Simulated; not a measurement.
## Molecular dynamics of C2H7NOSi (part 1 of 2)

C2H7NOSi, SMILES CNC(=O)[SiH3], computed with RKS r2SCAN-d3bj/def2-SVP.

The geometry comes from this level: PBE0-D4/def2-TZVP.

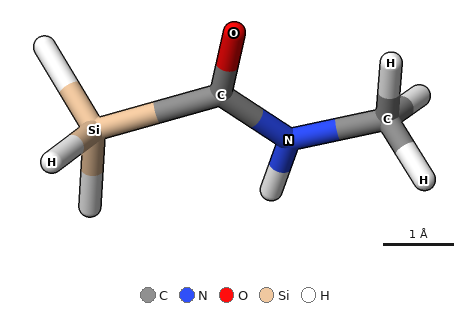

Figure 1. The input geometry (stick view, seen at a tilt). Bond lengths as drawn: C–H 1.09 Å, C–N 1.35 to 1.44 Å, C–O 1.22 Å, C–Si 1.92 Å, H–N 1.01 Å and H–Si 1.48 to 1.49 Å.

### Input
```yaml
crystal:
  periodic: [false, false, false]
  atoms:
    - {symbol: C, position_ang: [-1.827812, 0.219144, 0.925156]}
    - {symbol: N, position_ang: [-0.546939, 0.436153, 0.297682]}
    - {symbol: C, position_ang: [0.240580, -0.575829, -0.138873]}
    - {symbol: O, position_ang: [-0.060952, -1.753240, -0.041116]}
    - {symbol: Si, position_ang: [1.918302, -0.128193, -0.953761]}
    - {symbol: H, position_ang: [-2.631781, 0.690233, 0.354219]}
    - {symbol: H, position_ang: [-1.998825, -0.855641, 0.957629]}
    - {symbol: H, position_ang: [-1.839806, 0.612019, 1.944887]}
    - {symbol: H, position_ang: [-0.215523, 1.377359, 0.175137]}
    - {symbol: H, position_ang: [2.128434, 1.348010, -0.994026]}
    - {symbol: H, position_ang: [1.914134, -0.665371, -2.334955]}
    - {symbol: H, position_ang: [2.997088, -0.759944, -0.157878]}
basis:
  gaussian: {orbitals: def2-SVP}
hamiltonian: {xc: {name: r2SCAN}, dispersion: d3bj}
md: {timestep: 0.5 fs, n_steps: 20, ensemble: nve, temperature: 300, initial_velocities: maxwell_boltzmann, seed: 74}
```

Launch command:
```bash
dft run in.yaml --threads 4 --pin off --events-out ev --progress --plain --max-ram 10444MiB
```

### Output
```
Warning: the engine holds no damping parameters fitted to this dispersion correction and functional, so the run takes those fitted to r2scan beside the three-body term, which d3bj leaves out (hamiltonian.dispersion, under Limitations)
Functional definition: r2SCAN
  name "r2SCAN"
  cite "Furness, Kaplan, Ning, Perdew & Sun, J. Phys. Chem. Lett. 11, 8208 (2020) doi:10.1021/acs.jpclett.0c02405"
  cite "Furness, Kaplan, Ning, Perdew & Sun, J. Phys. Chem. Lett. 11, 9248 (2020) doi:10.1021/acs.jpclett.0c03077"
  parent r2scan
  parameter k0 = 0.174
  parameter k1 = 0.065
  parameter a1 = 4.9479
  exchange = r2scan_x(k0 = k0, k1 = k1, a1 = a1)
  correlation = r2scan_c
1233 factors; their error is unknown
mean field evaluation 1: about -13585.1903 eV, gradient 5.7e1 eV
mean field evaluation 2: about -13565.0779 eV, gradient 1.1e2 eV
mean field evaluation 4: about -13591.8591 eV, gradient 1.1e1 eV
mean field evaluation 8: about -13592.1205 eV, gradient 2.1e-1 eV
mean field evaluation 16: about -13592.0417 eV, gradient 6.0e-5 eV
mean field -13592.04168831 eV, -499.4983190285 hartree, gradient 6.0e-5 eV, S^2 0.000000; 0 other end points of the search recorded, 0 dependent functions left out
the calculation of the forces begins
reference -13592.04169876 eV, -499.4983194125 hartree; 24, 24 occupied and 85, 85 virtual orbitals, 1233 factors
md step     0: t =     0.00 fs  T =   300.0 K  F+E_penalty+E_count = -13592.11016979 eV  E_kin = 0.387780 eV  conserved = -13591.72238979 eV  (27 SCF iters)
these checks for a lower state are left out or cut short: starts, cluster_reference, orbital_swaps, neighbouring_geometries, increment
1233 factors; their error is unknown
mean field -13592.02884154 eV, -499.4978469186 hartree, gradient 2.2e-5 eV, S^2 0.000000; 0 other end points of the search recorded, 0 dependent functions left out
[... from here on the field's lines of each further geometry are left out, up to the last ...]
md step     1: t =     0.50 fs  T =   290.3 K  F+E_penalty+E_count = -13592.09734434 eV  E_kin = 0.375216 eV  conserved = -13591.72212856 eV  (32 SCF iters)
md step     2: t =     1.00 fs  T =   270.8 K  F+E_penalty+E_count = -13592.07173295 eV  E_kin = 0.350018 eV  conserved = -13591.72171517 eV  (32 SCF iters)
md step     3: t =     1.50 fs  T =   246.3 K  F+E_penalty+E_count = -13592.03964116 eV  E_kin = 0.318333 eV  conserved = -13591.72130776 eV  (32 SCF iters)
md step     4: t =     2.00 fs  T =   221.5 K  F+E_penalty+E_count = -13592.00731539 eV  E_kin = 0.286269 eV  conserved = -13591.72104619 eV  (32 SCF iters)
md step     5: t =     2.50 fs  T =   199.5 K  F+E_penalty+E_count = -13591.97882837 eV  E_kin = 0.257852 eV  conserved = -13591.72097642 eV  (32 SCF iters)
md step     6: t =     3.00 fs  T =   181.3 K  F+E_penalty+E_count = -13591.95535036 eV  E_kin = 0.234310 eV  conserved = -13591.72104027 eV  (32 SCF iters)
md step     7: t =     3.50 fs  T =   166.2 K  F+E_penalty+E_count = -13591.93598888 eV  E_kin = 0.214862 eV  conserved = -13591.72112737 eV  (32 SCF iters)
md step     8: t =     4.00 fs  T =   153.4 K  F+E_penalty+E_count = -13591.91943102 eV  E_kin = 0.198282 eV  conserved = -13591.72114894 eV  (32 SCF iters)
md step     9: t =     4.50 fs  T =   142.5 K  F+E_penalty+E_count = -13591.90530153 eV  E_kin = 0.184222 eV  conserved = -13591.72107985 eV  (32 SCF iters)
md step    10: t =     5.00 fs  T =   134.3 K  F+E_penalty+E_count = -13591.89458364 eV  E_kin = 0.173629 eV  conserved = -13591.72095513 eV  (32 SCF iters)
md step    11: t =     5.50 fs  T =   130.2 K  F+E_penalty+E_count = -13591.88912087 eV  E_kin = 0.168282 eV  conserved = -13591.72083932 eV  (32 SCF iters)
md step    12: t =     6.00 fs  T =   131.4 K  F+E_penalty+E_count = -13591.89064195 eV  E_kin = 0.169848 eV  conserved = -13591.72079403 eV  (32 SCF iters)
md step    13: t =     6.50 fs  T =   138.4 K  F+E_penalty+E_count = -13591.89980802 eV  E_kin = 0.178951 eV  conserved = -13591.72085714 eV  (32 SCF iters)
md step    14: t =     7.00 fs  T =   150.5 K  F+E_penalty+E_count = -13591.91562386 eV  E_kin = 0.194592 eV  conserved = -13591.72103184 eV  (32 SCF iters)
md step    15: t =     7.50 fs  T =   165.6 K  F+E_penalty+E_count = -13591.93538101 eV  E_kin = 0.214094 eV  conserved = -13591.72128740 eV  (32 SCF iters)
md step    16: t =     8.00 fs  T =   180.7 K  F+E_penalty+E_count = -13591.95514937 eV  E_kin = 0.233586 eV  conserved = -13591.72156367 eV  (32 SCF iters)
md step    17: t =     8.50 fs  T =   192.6 K  F+E_penalty+E_count = -13591.97073082 eV  E_kin = 0.248946 eV  conserved = -13591.72178486 eV  (29 SCF iters)
md step    18: t =     9.00 fs  T =   198.8 K  F+E_penalty+E_count = -13591.97885639 eV  E_kin = 0.256978 eV  conserved = -13591.72187817 eV  (32 SCF iters)
md step    19: t =     9.50 fs  T =   198.4 K  F+E_penalty+E_count = -13591.97828405 eV  E_kin = 0.256478 eV  conserved = -13591.72180626 eV  (32 SCF iters)
the calculation of the forces begins
reference -13591.90183362 eV, -499.4931794635 hartree; 24, 24 occupied and 85, 85 virtual orbitals, 1233 factors
1233 factors; their error is unknown
mean field evaluation 192: about -13591.9018 eV, gradient 1.9e-3 eV
mean field -13591.90182322 eV, -499.4931790816 hartree, gradient 2.2e-5 eV, S^2 0.000000; 1 other end points of the search recorded, 0 dependent functions left out
the calculation of the forces begins
reference -13591.90183362 eV, -499.4931794635 hartree; 24, 24 occupied and 85, 85 virtual orbitals, 1233 factors
md step    20: t =    10.00 fs  T =   192.4 K  F+E_penalty+E_count = -13591.97033323 eV  E_kin = 0.248743 eV  conserved = -13591.72158989 eV  (29 SCF iters)
```

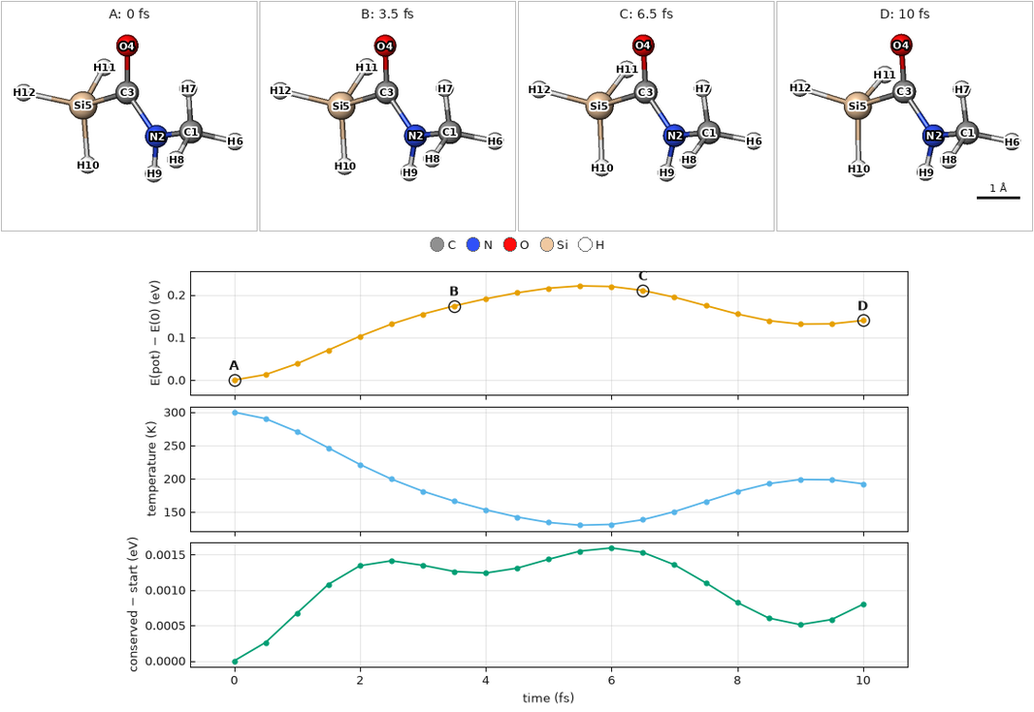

Figure 2. Frames of the molecular dynamics (ball-and-stick, seen at a tilt) above the curves, on which the letters mark them. The trajectory kept here has 21 frames over 10 fs. The temperature starts at 300 K, ranges from 130 to 300 K and averages 165 K over the second half. The potential energy ends 0.140 eV above its first value. The conserved quantity stays within 0.0016 eV. After an unweighted best fit of the last frame on the first, the root-mean-square displacement is 0.09 Å.

```
Total energy: -13591.97034362 eV, -499.4956971598 hartree
Atom 0 at    -1.837648     0.247465     0.930999 Å, force     0.599642    -0.343973     0.582595 eV/Å
Atom 1 at    -0.570721     0.436015     0.268440 Å, force    -0.342024    -0.354519    -0.252725 eV/Å
Atom 2 at     0.201322    -0.591740    -0.156674 Å, force     1.326744    -0.493588     0.136502 eV/Å
Atom 3 at    -0.051543    -1.781499    -0.011228 Å, force    -0.380819     0.102198    -0.187014 eV/Å
Atom 4 at     1.942276    -0.120399    -0.958220 Å, force    -1.065214     0.817483     1.067690 eV/Å
Atom 5 at    -2.690649     0.687890     0.409194 Å, force    -0.116944     0.235563    -0.152820 eV/Å
Atom 6 at    -1.941965    -0.839539     0.961193 Å, force    -0.347328    -0.261969     0.071234 eV/Å
Atom 7 at    -1.772826     0.603899     1.977102 Å, force    -0.243509     0.078061    -0.174423 eV/Å
Atom 8 at    -0.131436     1.326204     0.207430 Å, force     0.069763     1.051310    -0.029862 eV/Å
Atom 9 at     2.163357     1.371276    -0.783727 Å, force     0.064799    -0.279744    -0.165501 eV/Å
Atom 10 at     1.810677    -0.468880    -2.344327 Å, force     0.111081    -0.240235    -1.096114 eV/Å
Atom 11 at     3.014728    -0.848774    -0.283171 Å, force     0.323810    -0.310589     0.200437 eV/Å
Dipole moment:    -0.098166     0.672336     0.097794 e Å
```

### Trajectory as extended XYZ (Å, eV, eV/Å), 17 of the 21 frames kept, from step=0 to step=20
```
12
Properties=species:S:1:pos:R:3:forces:R:3 step=0 time_fs=0.0 energy=-13592.11017 temperature=300.0
C    -1.8278    0.2191    0.9252    0.1359   0.0682  -0.0650
N    -0.5469    0.4362    0.2977   -0.2198   0.0532   0.1113
C     0.2406   -0.5758   -0.1389    0.2606   0.0595  -0.1268
O    -0.0610   -1.7532   -0.0411   -0.1156  -0.5852   0.0314
Si    1.9183   -0.1282   -0.9538   -0.0057   0.0424   0.0048
H    -2.6318    0.6902    0.3542   -0.2607   0.1370  -0.1452
H    -1.9988   -0.8556    0.9576   -0.0319  -0.3202   0.0006
H    -1.8398    0.6120    1.9449   -0.0361   0.1151   0.3057
H    -0.2155    1.3774    0.1751    0.1022   0.4095  -0.0325
H     2.1284    1.3480   -0.9940    0.0628   0.1401  -0.0252
H     1.9141   -0.6654   -2.3350    0.0087  -0.0558  -0.1212
H     2.9971   -0.7599   -0.1579    0.0996  -0.0640   0.0620
12
Properties=species:S:1:pos:R:3:forces:R:3 step=1 time_fs=0.5 energy=-13592.09734 temperature=290.3
C    -1.8288    0.2215    0.9260    0.1471  -0.0942  -0.4372
N    -0.5478    0.4350    0.2964   -0.3418  -0.1490   0.1242
C     0.2362   -0.5767   -0.1392    0.4651   0.1039  -0.1753
O    -0.0599   -1.7531   -0.0397   -0.1895  -0.7417   0.0383
Si    1.9196   -0.1274   -0.9536    0.0047  -0.1629  -0.1888
H    -2.6367    0.6895    0.3521   -0.1798   0.1003  -0.0586
H    -1.9906   -0.8557    0.9577   -0.0711  -0.2929  -0.0027
H    -1.8288    0.6048    1.9384   -0.0928   0.2719   0.6281
H    -0.2058    1.3656    0.1752    0.1623   0.7346  -0.0523
H     2.1276    1.3476   -0.9809    0.0796   0.1682  -0.0411
H     1.9054   -0.6628   -2.3556    0.0308   0.0688   0.1955
H     3.0051   -0.7676   -0.1582   -0.0148  -0.0071  -0.0301
12
Properties=species:S:1:pos:R:3:forces:R:3 step=2 time_fs=1.0 energy=-13592.07173 temperature=270.8
C    -1.8298    0.2238    0.9267    0.1375  -0.2569  -0.7729
N    -0.5488    0.4339    0.2950   -0.4388  -0.2672   0.1247
C     0.2319   -0.5775   -0.1395    0.6617   0.1372  -0.2220
O    -0.0588   -1.7531   -0.0382   -0.2588  -0.8866   0.0444
Si    1.9210   -0.1267   -0.9534    0.0123  -0.3430  -0.3580
H    -2.6421    0.6890    0.3499   -0.0873   0.0584   0.0360
H    -1.9826   -0.8564    0.9578   -0.1067  -0.2392  -0.0063
H    -1.8180    0.5983    1.9334   -0.1438   0.4082   0.9072
H    -0.1958    1.3555    0.1752    0.1985   0.9748  -0.0609
H     2.1269    1.3476   -0.9679    0.0947   0.1871  -0.0564
H     1.8968   -0.6601   -2.3758    0.0556   0.1780   0.4816
H     3.0131   -0.7753   -0.1586   -0.1248   0.0491  -0.1175
12
Properties=species:S:1:pos:R:3:forces:R:3 step=4 time_fs=2.0 energy=-13592.00732 temperature=221.5
C    -1.8317    0.2282    0.9276    0.0972  -0.5254  -1.1589
N    -0.5509    0.4314    0.2925   -0.4953  -0.1335   0.0741
C     0.2237   -0.5791   -0.1403    1.0254   0.1655  -0.3063
O    -0.0568   -1.7535   -0.0353   -0.3803  -1.1285   0.0529
Si    1.9236   -0.1253   -0.9531    0.0089  -0.6085  -0.6106
H    -2.6533    0.6883    0.3459    0.0977  -0.0203   0.2198
H    -1.9674   -0.8594    0.9579   -0.1704  -0.0780  -0.0120
H    -1.7975    0.5884    1.9303   -0.2344   0.5643   1.1866
H    -0.1742    1.3427    0.1748    0.1395   1.0779  -0.0316
H     2.1263    1.3490   -0.9424    0.1183   0.1936  -0.0847
H     1.8800   -0.6531   -2.4121    0.1090   0.3440   0.9366
H     3.0279   -0.7901   -0.1605   -0.3156   0.1490  -0.2658
12
Properties=species:S:1:pos:R:3:forces:R:3 step=5 time_fs=2.5 energy=-13591.97883 temperature=199.5
C    -1.8326    0.2303    0.9277    0.0880  -0.6098  -1.1519
N    -0.5521    0.4302    0.2912   -0.4429   0.1205   0.0239
C     0.2199   -0.5798   -0.1408    1.1893   0.1597  -0.3419
O    -0.0559   -1.7540   -0.0338   -0.4311  -1.2197   0.0546
Si    1.9249   -0.1246   -0.9530   -0.0052  -0.6900  -0.6938
H    -2.6587    0.6879    0.3446    0.1750  -0.0487   0.2956
H    -1.9603   -0.8613    0.9579   -0.1997   0.0139  -0.0130
H    -1.7881    0.5854    1.9330   -0.2789   0.5692   1.1406
H    -0.1629    1.3402    0.1744    0.0340   0.9347   0.0052
H     2.1264    1.3504   -0.9299    0.1265   0.1806  -0.0978
H     1.8719   -0.6484   -2.4271    0.1356   0.4006   1.1010
H     3.0343   -0.7970   -0.1623   -0.3905   0.1890  -0.3227
```

Cost: the run behind this (12 atoms in its input) took 47 s (wall time) on 4 threads of Arm Neoverse V1. The host was shared, and the program was a development build.
